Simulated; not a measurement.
# Which axis? Three views of LiC₁₂

LiC₁₂, hexagonal, space group P6/mmm (No. 191); a = 4.279 Å and c = 7.161 Å. The picture shows the structure after relaxing cell and atoms with r²SCAN.

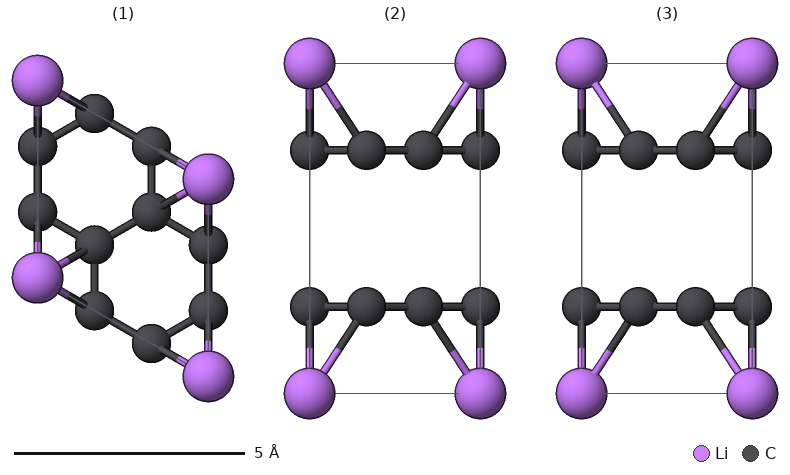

**Which panel looks down c?** Panel (1). Down c the outline of a hexagonal cell is a rhombus with angles of 60° and 120°, 4.28 Å on a side. The other two show rectangles of 3.71 by 7.16 Å, since a and b make an angle of 120° and so one of them is seen foreshortened.

Atoms that lie behind one another merge in such a view: the 28 balls drawn show at 12 places down a, 12 places down b and 14 places down c.

The run says nothing on whether this crystal structure is the stable one.

Cost of the run (cell relaxation, r2SCAN, LiC12, 13 atoms, k-mesh 10×10×6, cutoff 500 eV): 6.8 min of wall time on 1 thread of Arm Neoverse N1, shared host.
